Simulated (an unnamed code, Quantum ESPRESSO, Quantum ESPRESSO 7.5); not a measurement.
## Band offsets of the AlAs/GaAs(110) superlattice, 5 + 5 layers, a = 5.625 Å

How do the band edges meet in the AlAs/GaAs(110) superlattice, 5 + 5 layers, a = 5.625 Å?

Main program and level: Quantum ESPRESSO 7.5; plane-wave DFT, LDA, GBRV ultrasoft pseudopotentials (cross-check by the unnamed code with PAW datasets).

The experiments to compare with:

“Band offsets of semiconductor heterostructures: a hybrid density functional study” (2010, arxiv:1007.2635) quotes from earlier work for AlAs/GaAs (heterojunction): valence-band offset (valence top of GaAs over that of AlAs) 0.53 eV.

Report form: the programs' logs are mostly left out.

## 1. The structure

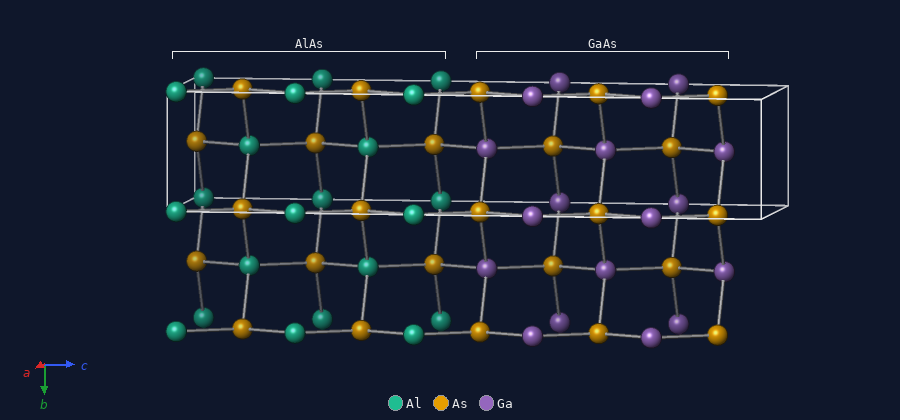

Start, viewed from the side, with the c axis across the page; aluminium teal, arsenic orange, gallium purple. 1×2×1 cells are drawn. Some periodic images of atoms are drawn too.

The cell holds 20 atoms: 5 Al, 10 As and 5 Ga. Its edges and angles: a = 5.625 Å, b = 3.977 Å, c = 19.887 Å, α = 90.0°, β = 90.0°, γ = 90.0°. Regions: AlAs, 10 atoms (5 Al and 5 As); GaAs, 10 atoms (5 Ga and 5 As). The structure's axis is c.

## 2. The superlattice in the unnamed code, atoms held

The atoms stay on the ideal cubic sites, so that each half of the superlattice is the very crystal whose bulk edges are computed below.

Contents of input.yaml:

```yaml
crystal:
  lattice:
    - [5.625, 0.0, 0.0]
    - [0.0, 3.9774756442, 0.0]
    - [0.0, 0.0, 19.8873782209]
  atoms:
    - { symbol: Al, position: [0.0, 0.0, 0.0] }
    - { symbol: As, position: [0.25, 0.5, 0.0] }
    - { symbol: Al, position: [0.5, 0.5, 0.1] }
    - { symbol: As, position: [0.75, 0.0, 0.1] }
    - { symbol: Al, position: [0.0, 0.0, 0.2] }
    - { symbol: As, position: [0.25, 0.5, 0.2] }
    - { symbol: Al, position: [0.5, 0.5, 0.3] }
    - { symbol: As, position: [0.75, 0.0, 0.3] }
    - { symbol: Al, position: [0.0, 0.0, 0.4] }
    - { symbol: As, position: [0.25, 0.5, 0.4] }
    - { symbol: Ga, position: [0.5, 0.5, 0.5] }
    - { symbol: As, position: [0.75, 0.0, 0.5] }
    - { symbol: Ga, position: [0.0, 0.0, 0.6] }
    - { symbol: As, position: [0.25, 0.5, 0.6] }
    - { symbol: Ga, position: [0.5, 0.5, 0.7] }
    - { symbol: As, position: [0.75, 0.0, 0.7] }
    - { symbol: Ga, position: [0.0, 0.0, 0.8] }
    - { symbol: As, position: [0.25, 0.5, 0.8] }
    - { symbol: Ga, position: [0.5, 0.5, 0.9] }
    - { symbol: As, position: [0.75, 0.0, 0.9] }
kpoints:
  mp_grid: { grid: [6, 8, 1] }
hamiltonian:
  xc: lda
scf:
  occupations: { method: fermi_dirac, width: 0.02 }
  convergence: { dr2_threshold: 1.0e-08 }
output:
  eigenvalues: true
  write_potential: true
  write_density: true
  volumetric_format: npy
checkpoint:
  write: relax.run
  compress: false
  write_wavefunctions: false
```

On the command line:

```sh
dft run input.yaml --threads 4 --pin off --max-ram 8192MiB --backend cpu --events-out ev --progress --plain --runs-dir out
```

It took 34 s on 4 threads of AMD EPYC 7R32 (Zen 2), shared host; peak memory 1.9 GiB; 2.2 min of CPU time.

Read from the output:

| Quantity | Value |
| --- | --- |
| free energy | -68843.8207 eV |
| Fermi energy | 7.832 eV |
| gap by band count | 0.9579 eV |
| symmetry operations | 4 |

## 3. Ground state of bulk AlAs

Each bulk is run alone at the common lattice constant, to place its band edges against its own mean potential.

Level of this step: plane-wave DFT, LDA, GBRV ultrasoft pseudopotentials (Quantum ESPRESSO 7.5).

System of this step: AlAs, zinc blende at a = 5.625 Å. It takes space group F-43m (No. 216, cubic). The conventional cell has a = 5.625 Å, b = 5.625 Å, c = 5.625 Å, α = 90.00°, β = 90.00°, γ = 90.00°. Al has 4 As at 2.44 Å nearest. As has 4 Al at 2.44 Å nearest. Farther neighbours are not listed.

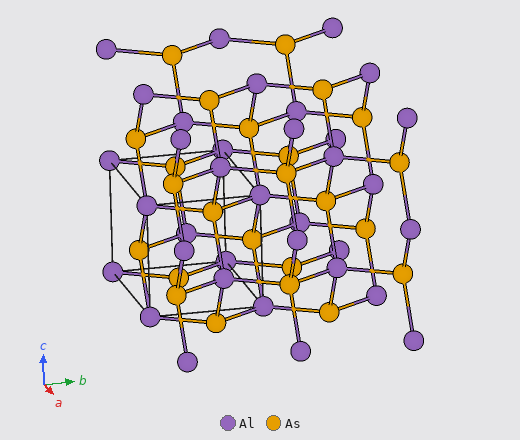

The cell of this step (aluminium purple, arsenic orange). 2×2×2 cells are drawn. Some periodic images of atoms are drawn too.

Contents of a.in:

```
&control
  prefix = 'a'
  outdir = './out'
  pseudo_dir = './pseudo'
  calculation = 'scf'
  tprnfor = .true.
/
&system
  ibrav = 0
  nat = 4
  ntyp = 2
  ecutwfc = 40
  ecutrho = 200
  occupations = 'smearing'
  smearing = 'fd'
  degauss = 0.002
/
&electrons
  conv_thr = 1e-07
  mixing_beta = 0.5
  electron_maxstep = 120
/
ATOMIC_SPECIES
  Al  26.9815  al_lda_v1.uspp.F.UPF
  As  74.9216  as_lda_v1.uspp.F.UPF
CELL_PARAMETERS angstrom
  5.62500000000000 0.00000000000000 0.00000000000000
  0.00000000000000 3.97747564417433 0.00000000000000
  0.00000000000000 0.00000000000000 3.97747564417433
ATOMIC_POSITIONS crystal
  Al  0.000000000000 0.000000000000 0.000000000000
  As  0.250000000000 0.500000000000 0.000000000000
  Al  0.500000000000 0.500000000000 0.500000000000
  As  0.750000000000 0.000000000000 0.500000000000
K_POINTS automatic
  6 8 8 0 0 0
```

On the command line:

```sh
OMP_NUM_THREADS=1 mpirun -n 4 pw.x -nk 4 -in a.in > a.out
```

Hardware: 4 MPI ranks.

Numbers from this step:

```
free energy  : -1265.8293 eV
Fermi energy : 5.496 eV
```

The run needed 7 iterations to bring the estimated error under 1e-07 Ry.

## 4. Bands along a path of bulk AlAs

A bands run reads the converged density and follows the path given under K_POINTS.

a.bands.in, as its differences from the input of step 3:

```diff
@@ -1,7 +1,6 @@
 &control
-  prefix = 'a'
+  prefix = 'a.bands'
   outdir = './out'
   pseudo_dir = './pseudo'
-  calculation = 'scf'
-  tprnfor = .true.
+  calculation = 'bands'
 /
@@ -16,2 +15,3 @@
   degauss = 0.002
+  nbnd = 16
 /
@@ -34,3 +34,9 @@
   As  0.750000000000 0.000000000000 0.500000000000
-K_POINTS automatic
-  6 8 8 0 0 0
+K_POINTS crystal_b
+6
+  0.0000000000 0.0000000000 0.0000000000 20
+  1.0000000000 0.0000000000 0.0000000000 1
+  0.0000000000 0.0000000000 0.0000000000 20
+  0.5000000000 0.0000000000 0.5000000000 1
+  0.0000000000 0.0000000000 0.0000000000 20
+  0.0000000000 0.5000000000 0.5000000000 1
```

On the command line:

```sh
cp -r out/a.save out/a.bands.save
cp out/a.xml out/a.bands.xml
OMP_NUM_THREADS=1 mpirun -n 4 pw.x -nk 4 -in a.bands.in > a.bands.out
```

Numbers from this step:

* valence top, on the run's zero: 4.809 eV
* conduction bottom, on the run's zero: 6.110 eV
* gap by band count: 1.301 eV

Band numbers count within the set of bands kept for display; the cell holds two formula units, so the X point along 001 folds onto the zone centre. Electronic bands along the path, in eV, zero at the Fermi level, which the smearing puts inside the gap; v1 is the highest filled band, c1 the lowest empty one:

```csv
point,v4,v3,v2,v1,c1,c2,c3,c4
L,-1.53,-1.53,-1.53,-1.53,1.37,1.37,3.96,3.96
Γ,-2.92,-0.69,-0.69,-0.69,0.61,1.29,1.50,3.58
X,-2.92,-2.92,-2.92,-2.92,0.61,0.61,1.50,1.50
```

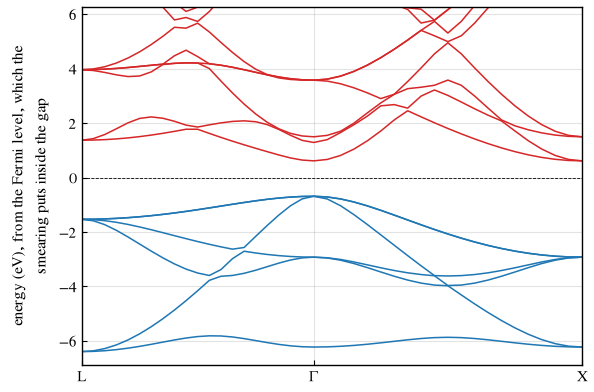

Electronic bands along the path; lines of filled and empty bands in two colours.

## 5. Electrostatic potential of bulk AlAs

plot_num = 11 writes the bare and Hartree potential, whose mean serves as the common reference.

Contents of a.pot.in:

```
&inputpp
  prefix = 'a'
  outdir = './out'
  filplot = 'a.pot.dat'
  plot_num = 11
/
```

On the command line:

```sh
OMP_NUM_THREADS=1 mpirun -n 4 pp.x -in a.pot.in > a.pot.out
```

The potential energy, planar mean oscillates, so the rows of the table below give means over windows of 0.5 Å about each position, cut where the curve ends. Its maxima inside the range that stand out by 2 % of the span (Å: eV): 0.99: -0.242, 1.99: 9.25, 2.98: -0.242. Its minima: 0.66: -1.58, 1.33: -1.58, 2.65: -1.58, 3.31: -1.58.

Electrostatic potential energy of an electron; zero at the Fermi level, which the smearing puts inside the gap. The potential energy, planar mean by z; means over each step:

```csv
z (Å),"potential energy, planar mean (eV)"
0.0,7.95
0.5,0.968
1.0,-0.622
1.5,1.12
2.0,7.95
2.5,0.817
3.0,-0.622
3.5,1.27
```

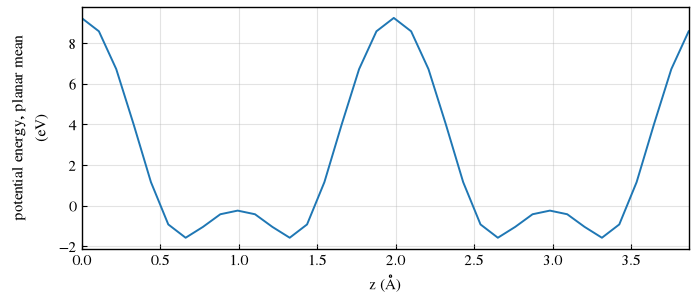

Potential energy, planar mean, plotted against z.

## 6. Planar and running averages of bulk AlAs

average.x takes the planar mean and smooths it over a window of one repeat.

Contents of a.avg.in:

```
1
a.pot.dat
1.0
40
3
7.5163396349
```

On the command line:

```sh
OMP_NUM_THREADS=1 average.x < a.avg.in > a.avg.out
```

Numbers from this step:

| Property | Result |
| --- | --- |
| average.x's running mean over the crystal, on the run's own zero | 7.832 eV |
| mean potential by an exact Fourier window over the crystal, on the run's own zero | 7.832 eV |

Electrostatic potential energy of an electron; zero at the Fermi level, which the smearing puts inside the gap; window 3.9775 Å. The potential energy, running mean stays at 2.34 eV for z from 0 to 3.88 Å.

## 7. Ground state of bulk GaAs

System of this step: GaAs, zinc blende at a = 5.625 Å. Symmetry: F-43m, No. 216, cubic system. Conventional cell: a = 5.625 Å, b = 5.625 Å, c = 5.625 Å, α = 90.00°, β = 90.00°, γ = 90.00°. Ga has 4 As at 2.44 Å nearest. Nearest to As lie 4 Ga at 2.44 Å. Farther neighbours are not listed.

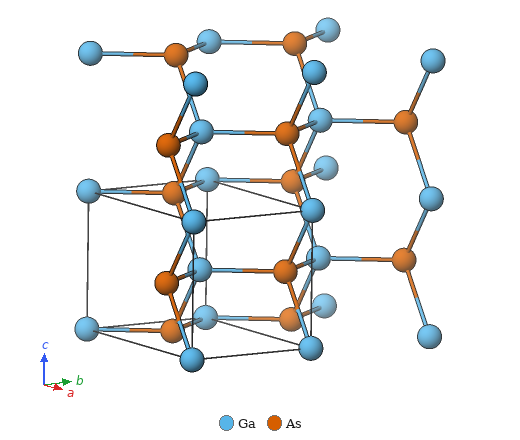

The cell of this step (gallium blue, arsenic orange). 1×2×2 cells are drawn. Some periodic images of atoms are drawn too.

Contents of b.in:

```
&control
  prefix = 'b'
  outdir = './out'
  pseudo_dir = './pseudo'
  calculation = 'scf'
  tprnfor = .true.
/
&system
  ibrav = 0
  nat = 4
  ntyp = 2
  ecutwfc = 40
  ecutrho = 200
  occupations = 'smearing'
  smearing = 'fd'
  degauss = 0.002
/
&electrons
  conv_thr = 1e-07
  mixing_beta = 0.5
  electron_maxstep = 120
/
ATOMIC_SPECIES
  Ga  69.7230  ga_lda_v1.4.uspp.F.UPF
  As  74.9216  as_lda_v1.uspp.F.UPF
CELL_PARAMETERS angstrom
  5.62500000000000 0.00000000000000 0.00000000000000
  0.00000000000000 3.97747564417433 0.00000000000000
  0.00000000000000 0.00000000000000 3.97747564417433
ATOMIC_POSITIONS crystal
  Ga  0.000000000000 0.000000000000 0.000000000000
  As  0.250000000000 0.500000000000 0.000000000000
  Ga  0.500000000000 0.500000000000 0.500000000000
  As  0.750000000000 0.000000000000 0.500000000000
K_POINTS automatic
  6 8 8 0 0 0
```

On the command line:

```sh
OMP_NUM_THREADS=1 mpirun -n 4 pw.x -nk 4 -in b.in > b.out
```

Hardware: 4 MPI ranks.

Read from the output:

- free energy: -12376.4047 eV
- Fermi energy: 7.387 eV

## 8. Band structure of bulk GaAs

b.bands.in, as its differences from the input of step 7:

```diff
@@ -1,7 +1,6 @@
 &control
-  prefix = 'b'
+  prefix = 'b.bands'
   outdir = './out'
   pseudo_dir = './pseudo'
-  calculation = 'scf'
-  tprnfor = .true.
+  calculation = 'bands'
 /
@@ -16,2 +15,3 @@
   degauss = 0.002
+  nbnd = 32
 /
@@ -34,3 +34,9 @@
   As  0.750000000000 0.000000000000 0.500000000000
-K_POINTS automatic
-  6 8 8 0 0 0
+K_POINTS crystal_b
+6
+  0.0000000000 0.0000000000 0.0000000000 20
+  1.0000000000 0.0000000000 0.0000000000 1
+  0.0000000000 0.0000000000 0.0000000000 20
+  0.5000000000 0.0000000000 0.5000000000 1
+  0.0000000000 0.0000000000 0.0000000000 20
+  0.0000000000 0.5000000000 0.5000000000 1
```

On the command line:

```sh
cp -r out/b.save out/b.bands.save
cp out/b.xml out/b.bands.xml
OMP_NUM_THREADS=1 mpirun -n 4 pw.x -nk 4 -in b.bands.in > b.bands.out
```

This step gave:

| Item | Value |
| --- | --- |
| valence top, on the run's zero | 7.169 eV |
| conduction bottom, on the run's zero | 7.571 eV |
| gap by band count | 0.4024 eV |

Band numbers count within the set of bands kept for display; the cell holds two formula units, so the X point along 001 folds onto the zone centre. The electronic bands at the labelled points (eV, zero at the Fermi level, which the smearing puts inside the gap; v1 is the highest filled band, c1 the lowest empty one):

```csv
point,v4,v3,v2,v1,c1,c2,c3,c4
L,-1.39,-1.39,-1.39,-1.39,0.67,0.67,4.38,4.38
Γ,-2.96,-0.22,-0.22,-0.22,0.18,1.10,1.32,3.47
X,-2.96,-2.96,-2.96,-2.96,1.10,1.10,1.32,1.32
```

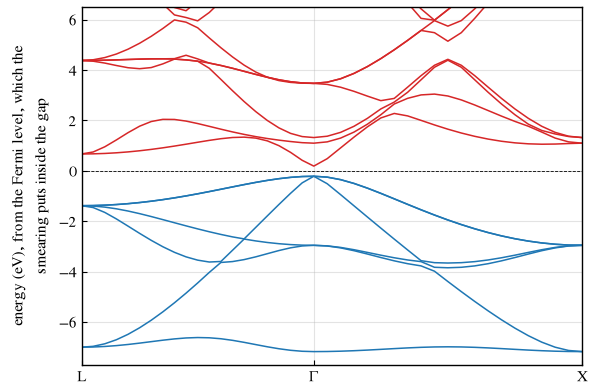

Electronic bands along the path; lines of filled and empty bands in two colours.

## 9. Electrostatic potential of bulk GaAs

Contents of b.pot.in:

```
&inputpp
  prefix = 'b'
  outdir = './out'
  filplot = 'b.pot.dat'
  plot_num = 11
/
```

On the command line:

```sh
OMP_NUM_THREADS=1 mpirun -n 4 pp.x -in b.pot.in > b.pot.out
```

## 10. Planar and running averages of bulk GaAs

Contents of b.avg.in:

```
1
b.pot.dat
1.0
40
3
7.5163396349
```

On the command line:

```sh
OMP_NUM_THREADS=1 average.x < b.avg.in > b.avg.out
```

Hardware: 1 MPI rank.

This step gave:

- average.x's running mean over the crystal, on the run's own zero: 9.653 eV
- mean potential by an exact Fourier window over the crystal, on the run's own zero: 9.653 eV

## 11. Self-consistent run of the superlattice

The superlattice gives the step of the mean potential between the two crystals; (110) layers are neutral, so no field builds up.

System of this step: AlAs/GaAs(110) superlattice, 5 + 5 layers, a = 5.625 Å. The cell holds 20 atoms: 5 Al, 10 As and 5 Ga. Cell: a = 5.625 Å, b = 3.977 Å, c = 19.887 Å, α = 90.0°, β = 90.0°, γ = 90.0°. Regions: AlAs, 10 atoms (5 Al and 5 As); GaAs, 10 atoms (5 Ga and 5 As). The structure's axis is c.

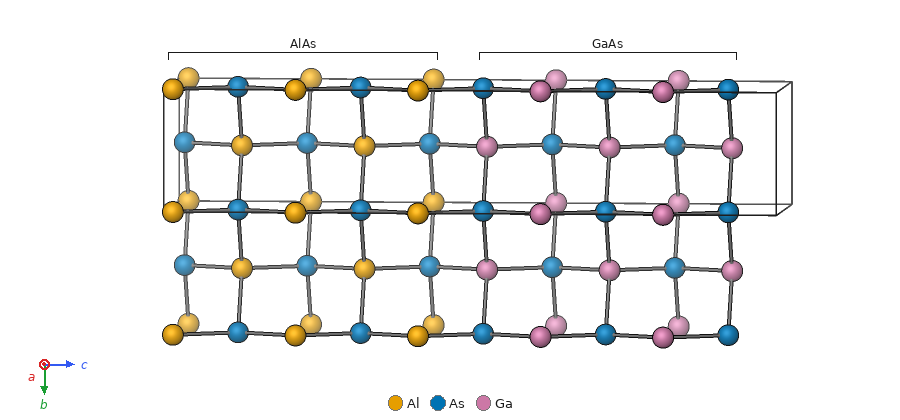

The cell of this step (aluminium orange, arsenic blue, gallium pink). 1×2×1 cells are drawn. Some periodic images of atoms are drawn too.

Contents of ab.in:

```
&control
  prefix = 'ab'
  outdir = './out'
  pseudo_dir = './pseudo'
  calculation = 'scf'
  tprnfor = .true.
/
&system
  ibrav = 0
  nat = 20
  ntyp = 3
  ecutwfc = 40
  ecutrho = 200
  occupations = 'smearing'
  smearing = 'fd'
  degauss = 0.002
/
&electrons
  conv_thr = 1e-07
  mixing_beta = 0.5
  electron_maxstep = 120
/
ATOMIC_SPECIES
  Al  26.9815  al_lda_v1.uspp.F.UPF
  As  74.9216  as_lda_v1.uspp.F.UPF
  Ga  69.7230  ga_lda_v1.4.uspp.F.UPF
CELL_PARAMETERS angstrom
  5.62500000000000 0.00000000000000 0.00000000000000
  0.00000000000000 3.97747564420000 0.00000000000000
  0.00000000000000 0.00000000000000 19.88737822090000
ATOMIC_POSITIONS crystal
  Al  0.000000000000 0.000000000000 0.000000000000
  As  0.250000000000 0.500000000000 0.000000000000
  Al  0.500000000000 0.500000000000 0.100000000000
  As  0.750000000000 0.000000000000 0.100000000000
  Al  0.000000000000 0.000000000000 0.200000000000
  As  0.250000000000 0.500000000000 0.200000000000
  Al  0.500000000000 0.500000000000 0.300000000000
  As  0.750000000000 0.000000000000 0.300000000000
  Al  0.000000000000 0.000000000000 0.400000000000
  As  0.250000000000 0.500000000000 0.400000000000
  Ga  0.500000000000 0.500000000000 0.500000000000
  As  0.750000000000 0.000000000000 0.500000000000
  Ga  0.000000000000 0.000000000000 0.600000000000
  As  0.250000000000 0.500000000000 0.600000000000
  Ga  0.500000000000 0.500000000000 0.700000000000
  As  0.750000000000 0.000000000000 0.700000000000
  Ga  0.000000000000 0.000000000000 0.800000000000
  As  0.250000000000 0.500000000000 0.800000000000
  Ga  0.500000000000 0.500000000000 0.900000000000
  As  0.750000000000 0.000000000000 0.900000000000
K_POINTS automatic
  6 8 1 0 0 0
```

On the command line:

```sh
OMP_NUM_THREADS=1 mpirun -n 4 pw.x -nk 2 -in ab.in > ab.out
```

Numbers from this step:

| Property | Result |
| --- | --- |
| free energy | -34105.4752 eV |
| Fermi energy | 6.613 eV |

Routines nest. By routine:

```csv
routine,calls
PWSCF,1
electrons,1
c_bands,21
cegterg,223
h_psi,1646
vloc_psi,1646
fftw,190624
calbec,1896
h_psi:calbec,1646
sum_band,21
s_psi,1646
add_vuspsi,1646
cdiaghg,1636
newd,22
```

The run needed 21 iterations to bring the estimated error under 1e-07 Ry; the largest force on any atom, held or free, is 0.04 eV/Å.

## 12. Electrostatic potential of the superlattice

Contents of ab.pot.in:

```
&inputpp
  prefix = 'ab'
  outdir = './out'
  filplot = 'ab.pot.dat'
  plot_num = 11
/
```

On the command line:

```sh
OMP_NUM_THREADS=1 mpirun -n 4 pp.x -in ab.pot.in > ab.pot.out
```

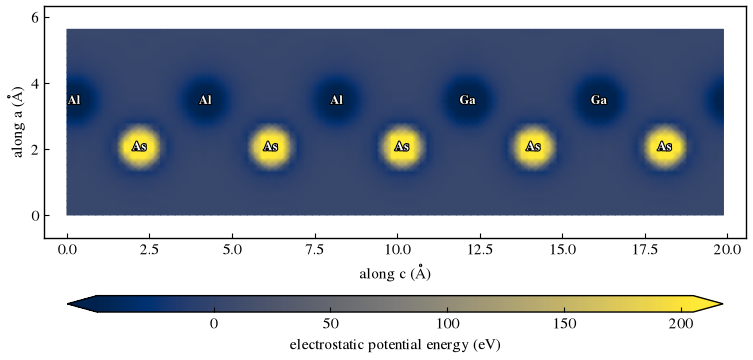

Electrostatic potential energy in the ca plane at fractional y = 0.000, with atoms of Al and As and Ga within 0.2 Å of it. With pseudopotentials it is smooth inside the atoms' cores, unlike the true potential. The map starts off the cell's origin, so that atoms lie inside it.

## 13. Planar and running averages of the superlattice

Contents of ab.avg.in:

```
1
ab.pot.dat
1.0
200
3
7.5163396349
```

On the command line:

```sh
OMP_NUM_THREADS=1 average.x < ab.avg.in > ab.avg.out
```

Hardware: 1 MPI rank.

Numbers from this step:

- average.x's running mean in the AlAs layers, on the run's own zero: 8.765 eV
- slope of the running mean in the AlAs layers: 2.65e-4 eV/Å
- mean potential by an exact Fourier window in the AlAs layers, on the run's own zero: 8.765 eV
- average.x's running mean in the GaAs layers, on the run's own zero: 8.717 eV
- slope of the running mean in the GaAs layers: 1.50e-4 eV/Å
- mean potential by an exact Fourier window in the GaAs layers, on the run's own zero: 8.717 eV

Electrostatic potential energy of an electron; zero at the Fermi level; window 3.9775 Å. Table of potential energy, running mean by z:

```csv
z (Å),"potential energy, running mean (eV)"
0,2.14
1,2.17
2,2.15
3,2.15
4,2.15
5,2.15
6,2.15
7,2.17
8,2.14
9,2.14
10,2.12
11,2.09
12,2.10
13,2.10
14,2.10
15,2.10
16,2.10
17,2.09
18,2.13
19,2.12
```

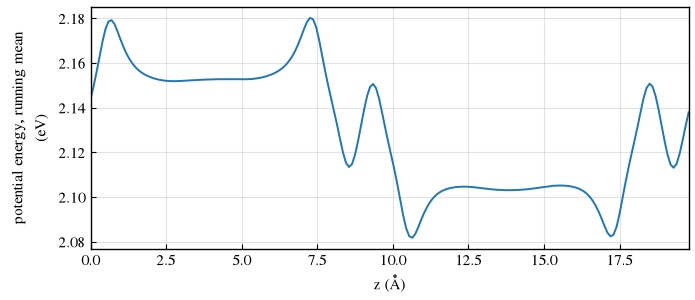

Potential energy, running mean, plotted against z.

(Continued in part 2 of 2.)

[Logs are printed without paths, hosts, clocks, repeated set-up lines and the standing remarks that a program may print on its own settings, such as how far it seeks lower states.]

[Hosts, paths, dates, database ids (printed as entryN), source tags and the programs' standing remarks are cut or masked in the printed files.]

[Maps of the electrostatic potential energy from the unnamed code leave out the sawtooth potential of an applied field or a dipole correction, so their vacuum need not be flat; planar profiles and work functions include it.]
